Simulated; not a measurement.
# GeH9NSi2: one molecule under many settings

How do the results and run time of GeH9NSi2 respond when the settings are drawn wide?

Program: an electronic-structure code, Gaussian basis. Level of theory: the settings change from run to run. These are calculated values, not measurements.

**1. The geometry**

The geometry comes from an earlier relaxation with PBE0-D4 in a triple-zeta def2 set; it is a stationary point, not always the lowest conformer.

SMILES `[SiH3][N]([SiH3])[GeH3]`, 13 atoms, charge 0, spin multiplicity 1.

Atoms are counted from 1 here; the program's logs count them from 0.

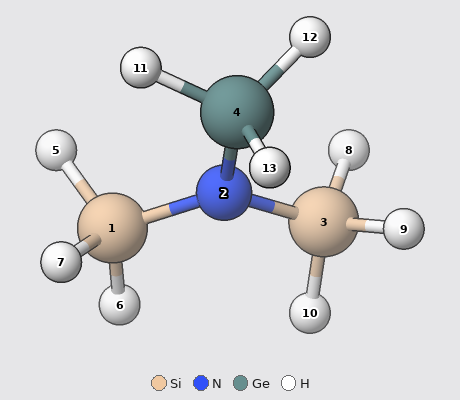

The geometry (silicon light orange, nitrogen blue, germanium teal, hydrogen white); atoms are numbered from 1 in the order of the file.

**2. SPW92/def2-TZVP**

Set apart from the defaults: a point charge of -1.00 e beside it, the search for lower states set to off.

The input, in.yaml:

```yaml
crystal:
  periodic: [false, false, false]
  atoms:
    - {symbol: Si, position_ang: [-0.721186, 1.366435, -0.848539]}
    - {symbol: N, position_ang: [0.026055, 0.075082, 0.023080]}
    - {symbol: Si, position_ang: [0.523720, 0.181022, 1.674345]}
    - {symbol: Ge, position_ang: [0.208921, -1.564336, -0.831260]}
    - {symbol: H, position_ang: [-2.179020, 1.138574, -1.052916]}
    - {symbol: H, position_ang: [-0.537377, 2.627317, -0.083940]}
    - {symbol: H, position_ang: [-0.102596, 1.503000, -2.196081]}
    - {symbol: H, position_ang: [-0.527554, -0.287347, 2.620638]}
    - {symbol: H, position_ang: [1.718132, -0.686862, 1.870895]}
    - {symbol: H, position_ang: [0.863761, 1.587946, 2.008063]}
    - {symbol: H, position_ang: [-0.762525, -1.565695, -2.022070]}
    - {symbol: H, position_ang: [-0.147561, -2.675720, 0.169185]}
    - {symbol: H, position_ang: [1.657732, -1.734215, -1.316399]}
basis:
  gaussian: {orbitals: def2-TZVP, point_charges: [{charge: -1.00, position_ang: [5.879, -0.282, 0.437]}]}
hamiltonian: {xc: {name: SPW92}}
scf: {lower_state_search: off}
```

On the command line:

```
$ dft run in.yaml --threads 4 --pin off --events-out ev --progress --plain --max-ram 10444MiB
```

Standard output:

```text
Functional definition: SPW92
  name "SPW92"
  cite "Dirac, Proc. Camb. Phil. Soc. 26, 376 (1930) doi:10.1017/S0305004100016108"
  cite "Slater, Phys. Rev. 81, 385 (1951) doi:10.1103/PhysRev.81.385"
  cite "Perdew & Wang, Phys. Rev. B 45, 13244 (1992) doi:10.1103/PhysRevB.45.13244"
  exchange = slater_x
  correlation = pw_c
these checks for a lower state are left out or cut short: stability, starts, cluster_reference, orbital_swaps, neighbouring_geometries, increment
1413 factors; their error is unknown
mean field evaluation 1: about -73737.3699 eV, gradient 7.9e1 eV
mean field evaluation 2: about -73678.8807 eV, gradient 1.6e2 eV
mean field evaluation 4: about -73748.5884 eV, gradient 1.4e1 eV
mean field evaluation 8: about -73748.8005 eV, gradient 2.0e-1 eV
mean field evaluation 16: about -73748.7778 eV, gradient 5.6e-5 eV
mean field -73748.77782220 eV, -2710.2175962489 hartree, gradient 3.7e-6 eV, S^2 0.000000; 0 other end points of the search recorded, 0 dependent functions left out
reference -73748.77787037 eV, -2710.2175980189 hartree; 38, 38 occupied and 169, 169 virtual orbitals, 1413 factors
Total energy: -73748.77787037 eV, -2710.2175980189 hartree
Checks for a lower state left out: stability, starts, cluster_reference, orbital_swaps, neighbouring_geometries, increment
```

Wall time 0.9 s (4 threads of Arm Neoverse V1, shared host).

**3. B3LYP/cc-pVTZ-DK**

Set apart from the defaults: a point charge of 0.50 e beside it, D3(BJ) dispersion.

in.yaml, as its differences from that of step 2:

```diff
@@ -17,4 +17,3 @@
 basis:
-  gaussian: {orbitals: def2-TZVP, point_charges: [{charge: -1.00, position_ang: [5.879, -0.282, 0.437]}]}
-hamiltonian: {xc: {name: SPW92}}
-scf: {lower_state_search: off}
+  gaussian: {orbitals: cc-pVTZ-DK, point_charges: [{charge: 0.50, position_ang: [4.491, -0.701, 0.473]}]}
+hamiltonian: {xc: {name: B3LYP}, dispersion: d3bj}
```

Same command.

Standard output, cut to the lines that bear on the results:

```text
Functional definition: B3LYP
  name "B3LYP"
  cite "Stephens, Devlin, Chabalowski & Frisch, J. Phys. Chem. 98, 11623 (1994) doi:10.1021/j100096a001"
  cite "Becke, Phys. Rev. A 38, 3098 (1988) doi:10.1103/PhysRevA.38.3098"
  cite "Lee, Yang & Parr, Phys. Rev. B 37, 785 (1988) doi:10.1103/PhysRevB.37.785"
  cite "Vosko, Wilk & Nusair, Can. J. Phys. 58, 1200 (1980) doi:10.1139/p80-159"
[...]
1706 factors; their error is unknown
[...]
mean field -74542.51108117 eV, -2739.3867555041 hartree, gradient 3.1e-5 eV, S^2 0.000000; 0 other end points of the search recorded, 0 dependent functions left out
reference -74542.51140286 eV, -2739.3867673261 hartree; 38, 38 occupied and 229, 229 virtual orbitals, 1706 factors
Total energy: -74543.13267176 eV, -2739.4095985370 hartree
Relativity: scalar
```

Wall time 4.4 s (4 threads of Arm Neoverse V1, shared host); peak memory 0.66 GiB.

**4. wB97M-V/cc-pVTZ**

Options: atoms shaken by 0.03 Å.

The input, in.yaml:

```yaml
crystal:
  periodic: [false, false, false]
  atoms:
    - {symbol: Si, position_ang: [-0.731310, 1.342110, -0.901561]}
    - {symbol: N, position_ang: [0.015712, 0.067593, 0.033043]}
    - {symbol: Si, position_ang: [0.506213, 0.188871, 1.699483]}
    - {symbol: Ge, position_ang: [0.232391, -1.608131, -0.821616]}
    - {symbol: H, position_ang: [-2.132922, 1.120817, -1.050773]}
    - {symbol: H, position_ang: [-0.529948, 2.607474, -0.058341]}
    - {symbol: H, position_ang: [-0.158672, 1.515997, -2.181916]}
    - {symbol: H, position_ang: [-0.508930, -0.297712, 2.594936]}
    - {symbol: H, position_ang: [1.674022, -0.641874, 1.853578]}
    - {symbol: H, position_ang: [0.855909, 1.634217, 1.990719]}
    - {symbol: H, position_ang: [-0.764101, -1.585066, -2.027694]}
    - {symbol: H, position_ang: [-0.161991, -2.665039, 0.186005]}
    - {symbol: H, position_ang: [1.676346, -1.730665, -1.267131]}
basis:
  gaussian: {orbitals: cc-pVTZ}
hamiltonian: {xc: {name: wB97M-V}}
```

Same command.

Standard output, cut to the lines that bear on the results:

```text
Functional definition: wB97M-V
  name "wB97M-V"
  cite "Mardirossian & Head-Gordon, J. Chem. Phys. 144, 214110 (2016) doi:10.1063/1.4952647"
  cite "Becke, J. Chem. Phys. 107, 8554 (1997) doi:10.1063/1.475007"
  cite "Vydrov & Van Voorhis, J. Chem. Phys. 133, 244103 (2010) doi:10.1063/1.3521275"
  # Of w^i u^j: cxij and so on, Table III.
[...]
  gx(w, u) = 1 - cx + cx01*u + cx10*w
  gss(w, u) = css00 + css04*u^4 + css10*w + css20*w^2 + css43*w^4*u^3
  gos(w, u) = cos00 + cos10*w + (cos20 + cos21*u)*w^2 + (cos60 + cos61*u)*w^6
[...]
      + integral(e_c_pw_mod_opposite_spin*gos(b97_w_opposite, b97_u_opposite)) + vv10(b, c)
1690 factors; their error is unknown
391 factors; integrals over basis functions are off by at most 9.9e-6 eV
[...]
mean field -73907.67274285 eV, -2716.0568768799 hartree, gradient 2.0e-5 eV, S^2 0.000000; 0 other end points of the search recorded, 0 dependent functions left out
reference -73907.67280601 eV, -2716.0568792011 hartree; 38, 38 occupied and 229, 229 virtual orbitals, 1690 factors
Total energy: -73907.67280601 eV, -2716.0568792011 hartree
```

It took 14 s on 4 threads of Arm Neoverse V1, shared host; peak memory 0.87 GiB.

**5. r2SCANh/cc-pVTZ-DK**

Set apart from the defaults: D4 dispersion, high accuracy.

The input, in.yaml:

```yaml
crystal:
  periodic: [false, false, false]
  atoms:
    - {symbol: Si, position_ang: [-0.721186, 1.366435, -0.848539]}
    - {symbol: N, position_ang: [0.026055, 0.075082, 0.023080]}
    - {symbol: Si, position_ang: [0.523720, 0.181022, 1.674345]}
    - {symbol: Ge, position_ang: [0.208921, -1.564336, -0.831260]}
    - {symbol: H, position_ang: [-2.179020, 1.138574, -1.052916]}
    - {symbol: H, position_ang: [-0.537377, 2.627317, -0.083940]}
    - {symbol: H, position_ang: [-0.102596, 1.503000, -2.196081]}
    - {symbol: H, position_ang: [-0.527554, -0.287347, 2.620638]}
    - {symbol: H, position_ang: [1.718132, -0.686862, 1.870895]}
    - {symbol: H, position_ang: [0.863761, 1.587946, 2.008063]}
    - {symbol: H, position_ang: [-0.762525, -1.565695, -2.022070]}
    - {symbol: H, position_ang: [-0.147561, -2.675720, 0.169185]}
    - {symbol: H, position_ang: [1.657732, -1.734215, -1.316399]}
basis:
  gaussian: {orbitals: cc-pVTZ-DK}
hamiltonian: {xc: {name: r2SCANh}, dispersion: d4}
accuracy: high
output: {forces: true}
```

Launched as before.

Standard output, cut to the lines that bear on the results:

```text
Functional definition: r2SCANh
  name "r2SCANh"
  cite "Bursch, Neugebauer, Ehlert & Grimme, J. Chem. Phys. 156, 134105 (2022) doi:10.1063/5.0086040"
  cite "Furness, Kaplan, Ning, Perdew & Sun, J. Phys. Chem. Lett. 11, 8208 (2020) doi:10.1021/acs.jpclett.0c02405"
  cite "Furness, Kaplan, Ning, Perdew & Sun, J. Phys. Chem. Lett. 11, 9248 (2020) doi:10.1021/acs.jpclett.0c03077"
  parent r2scan
[...]
4753 factors; integrals over basis functions are off by at most 5.5e-9 eV
[...]
mean field -74536.19693832 eV, -2739.1547150344 hartree, gradient 3.0e-8 eV, S^2 0.000000; 0 other end points of the search recorded, 0 dependent functions left out
[...]
reference -74536.19693940 eV, -2739.1547150740 hartree; 38, 38 occupied and 229, 229 virtual orbitals, 4753 factors
Total energy: -74536.28854912 eV, -2739.1580816693 hartree
Relativity: scalar
[...]
Atom 3 at     0.208921    -1.564336    -0.831260 Å, force     0.002445    -0.085710    -0.047075 eV/Å
Atom 4 at    -2.179020     1.138574    -1.052916 Å, force     0.018723     0.010096    -0.002595 eV/Å
Atom 5 at    -0.537377     2.627317    -0.083940 Å, force    -0.007571    -0.024293    -0.016656 eV/Å
Atom 6 at    -0.102596     1.503000    -2.196081 Å, force    -0.015065     0.005033     0.019577 eV/Å
Atom 7 at    -0.527554    -0.287347     2.620638 Å, force     0.016877     0.009871    -0.003329 eV/Å
Atom 8 at     1.718132    -0.686862     1.870895 Å, force    -0.020943     0.015789     0.005012 eV/Å
Atom 9 at     0.863761     1.587946     2.008063 Å, force    -0.003635    -0.029140    -0.003511 eV/Å
Atom 10 at    -0.762525    -1.565695    -2.022070 Å, force     0.151201     0.006206     0.189705 eV/Å
Atom 11 at    -0.147561    -2.675720     0.169185 Å, force     0.053680     0.177406    -0.151600 eV/Å
Atom 12 at     1.657732    -1.734215    -1.316399 Å, force    -0.223687     0.032729     0.079954 eV/Å
Dipole moment:     0.024085    -0.150873    -0.083323 e Å
```

It took 41 s on 4 threads of Arm Neoverse V1, shared host; peak memory 2.4 GiB.

Largest force 0.243 eV/Å, dipole 0.84 D.

**6. wB97X-V/6-31G**

Set apart from the defaults: multiplicity 3, high accuracy.

in.yaml, as its differences from that of step 5:

```diff
@@ -17,5 +17,5 @@
 basis:
-  gaussian: {orbitals: cc-pVTZ-DK}
-hamiltonian: {xc: {name: r2SCANh}, dispersion: d4}
+  gaussian: {orbitals: 6-31G}
+magnetization: {spin_polarized: true, initial_magnetization: 2}
+hamiltonian: {xc: {name: wB97X-V}}
 accuracy: high
-output: {forces: true}
```

Same command.

Standard output, cut to the lines that bear on the results:

```text
Functional definition: wB97X-V
  name "wB97X-V"
  cite "Mardirossian & Head-Gordon, Phys. Chem. Chem. Phys. 16, 9904 (2014) doi:10.1039/C3CP54374A"
  cite "Becke, J. Chem. Phys. 107, 8554 (1997) doi:10.1063/1.475007"
  cite "Vydrov & Van Voorhis, J. Chem. Phys. 133, 244103 (2010) doi:10.1063/1.3521275"
[...]
      + integral(e_c_pw_opposite_spin*poly(b97_u_opposite, cos0, cos1)) + vv10(b, c)
1988 factors; integrals over basis functions are off by at most 5.7e-9 eV
453 factors; integrals over basis functions are off by at most 2.2e-9 eV
[...]
mean field -73883.66334818 eV, -2715.1745478999 hartree, gradient 8.3e-8 eV, S^2 2.004704; 0 other end points of the search recorded, 0 dependent functions left out
reference -73883.66334822 eV, -2715.1745479012 hartree; 39, 37 occupied and 43, 45 virtual orbitals, 1988 factors
Total energy: -73883.66334822 eV, -2715.1745479012 hartree
```

It took 51 s on 4 threads of Arm Neoverse V1, shared host; peak memory 1 GiB.

⟨S²⟩ 2.005.

[end of part 1 of 2]
